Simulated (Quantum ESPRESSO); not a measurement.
# ZrS₂ and HfS₂ side by side

ZrS₂ and HfS₂ in single layers of one structure, both computed with PBEsol and spin–orbit coupling in Quantum ESPRESSO. They differ in one element alone, Zr and Hf, which stand in one column of the periodic table. Each panel has its zero at its own valence-band top.

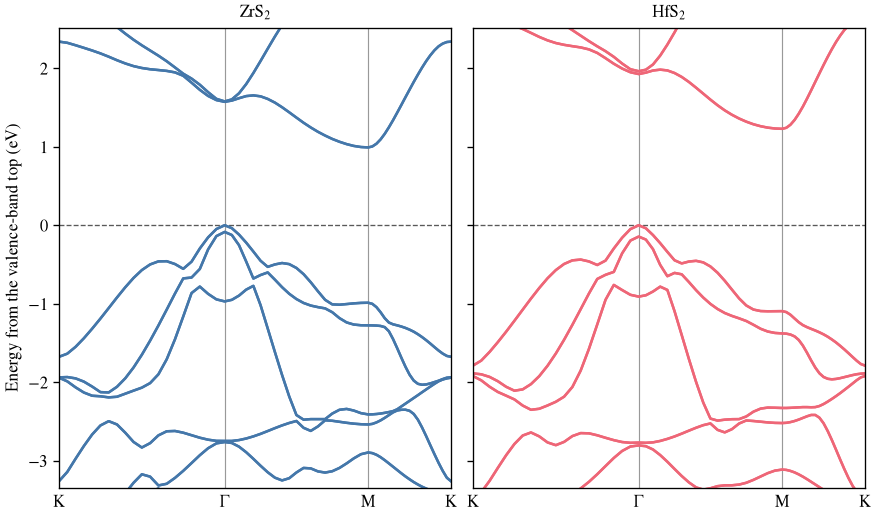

```
compound  a (Å)  gap on the path (eV)      kind  valence top  conduction bottom
    ZrS₂   3.63                  0.99  indirect            Γ                  M
    HfS₂   3.64                  1.23  indirect            Γ                  M
```

From ZrS₂ to HfS₂ the gap rises, from 0.99 to 1.23 eV. Both gaps are indirect on this path. Spin–orbit coupling is included.

Measured cost of this study's runs, whether or not they are used above (Quantum ESPRESSO's pw.x, PBEsol, spin-orbit, 3 atoms), on shared hosts:

| run | formula | k-mesh | cutoff | hardware | wall time |
| --- | --- | --- | --- | --- | --- |
| SCF | ZrS2 | 12×12×1 | 898 eV | 4 MPI ranks of Intel Xeon at 2.50GHz (Skylake/Cascade Lake) | 7.3 min |
| bands at fixed density | ZrS2 | – | 898 eV | 4 MPI ranks of Intel Xeon at 2.50GHz (Skylake/Cascade Lake) | 12 min |
| SCF | HfS2 | 12×12×1 | 789.1 eV | 4 MPI ranks of Arm Neoverse V2 | 2.1 min |
| bands at fixed density | HfS2 | – | 789.1 eV | 4 MPI ranks of Arm Neoverse V2 | 3.9 min |

Each time is that of one step. Some steps read the files of earlier runs, which need not all be listed here.

[This study's Quantum ESPRESSO runs used version 7.5.]
